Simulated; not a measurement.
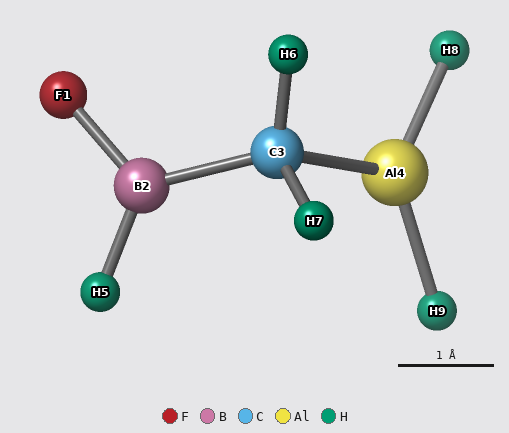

Fig. 1: The input geometry (ball-and-stick view, seen at a tilt; atoms are numbered from 1 in the order of the input). Sticks mark near contacts. Bond lengths as drawn: Al–C 1.97 Å, Al–H 1.58 Å, B–C 1.53 Å, B–F 1.34 Å, B–H 1.20 Å and C–H 1.09 to 1.10 Å.

**Single-point calculation, with input and output: CH5AlBF**

- system: CH5AlBF
- method: RHF-CCSD(T), frozen core/def2-TZVPP

The geometry comes from this level: PBE0-D4/def2-TZVP.

**Log**
```
Functional definition: HF
  name "HF"
  cite "Fock, Z. Phys. 61, 126 (1930) doi:10.1007/BF01340294"
  parent pbe
  exchange = exact_x
  correlation = 0
1217 factors; integrals over basis functions are off by at most 1.8e-3 eV
mean field evaluation 1: about -11070.4917 eV, gradient 3.5e1 eV
mean field evaluation 2: about -11070.6012 eV, gradient 3.6e1 eV
mean field evaluation 4: about -11073.6226 eV, gradient 3.3e0 eV
mean field evaluation 8: about -11073.6681 eV, gradient 2.2e-1 eV
mean field evaluation 16: about -11072.9491 eV, gradient 1.7e1 eV
mean field -11073.66833544 eV, -406.9498053254 hartree, gradient 5.9e-6 eV, S^2 0.000000; 0 other end points of the search recorded, 0 dependent functions left out
8 core orbitals not correlated: weight in the atoms' cores, before any rotation towards them, 1.000 or more for the frozen orbitals, at most 0.000 for the correlated occupied ones
reference -11073.66833544 eV, -406.9498053254 hartree; 11, 11 occupied and 186, 186 virtual orbitals, 1217 factors
second order -16.44396856 eV of doubles, -0.00000000 eV of singles
cycle   1  -16.93485219 eV  change   -4.9e-1 eV  update   9.0e-2
cycle   2  -17.34755201 eV  change   -4.1e-1 eV  update   2.7e-2
cycle   3  -17.44430361 eV  change   -9.7e-2 eV  update   1.5e-2
cycle   4  -17.43556086 eV  change    8.7e-3 eV  update   3.5e-3
cycle   5  -17.43367002 eV  change    1.9e-3 eV  update   1.6e-3
cycle   6  -17.43411195 eV  change   -4.4e-4 eV  update   4.6e-4
cycle   7  -17.43396647 eV  change    1.5e-4 eV  update   1.6e-4
cycle   8  -17.43388369 eV  change    8.3e-5 eV  update   5.2e-5
cycle   9  -17.43389219 eV  change   -8.5e-6 eV  update   2.1e-5
```

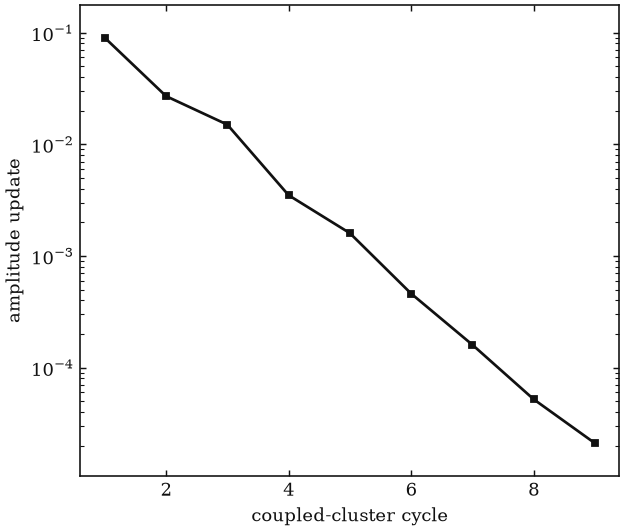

Fig. 2: Convergence of the coupled-cluster equations: amplitude update against the coupled-cluster cycle. The residual falls at every step.

```
perturbative correction -0.57186493 eV, -0.0210156484 hartree
Total energy: -11091.67409255 eV, -407.6115046946 hartree
```

The run was set up as follows.

**Input**
```yaml
crystal:
  periodic: [false, false, false]
  atoms:
    - {symbol: F, position_ang: [-0.271964, 0.260741, -2.212627]}
    - {symbol: B, position_ang: [-0.119993, 0.838523, -1.018120]}
    - {symbol: C, position_ang: [0.573471, 0.087044, 0.116034]}
    - {symbol: Al, position_ang: [-0.744922, -0.876308, 1.215676]}
    - {symbol: H, position_ang: [-0.606854, 1.930936, -0.897687]}
    - {symbol: H, position_ang: [1.290290, -0.663823, -0.228396]}
    - {symbol: H, position_ang: [1.026721, 0.781924, 0.832493]}
    - {symbol: H, position_ang: [-0.857398, -2.451969, 1.095569]}
    - {symbol: H, position_ang: [-1.643143, -0.069837, 2.242548]}
basis:
  gaussian: {orbitals: def2-TZVPP}
correlation: {method: ccsd_t}
```

Launch command:
```bash
dft run in.yaml --threads 2 --pin off --events-out ev --progress --plain --max-ram 4352MiB
```

**Key numbers**

```tsv
quantity	value
outcome	converged
total energy	−11091.6741 eV
mean-field energy	−11073.6683 eV
CCSD correlation	−17.4339 eV
(T) correction	−0.5719 eV
T1 diagnostic	0.012
SCF solution under orbital rotations	stable
hardware	2 threads of Arm Neoverse V2, 23 GiB of memory available, shared host
wall time	65 s (CPU time 2.1 min)
peak memory	2.6 GiB
```
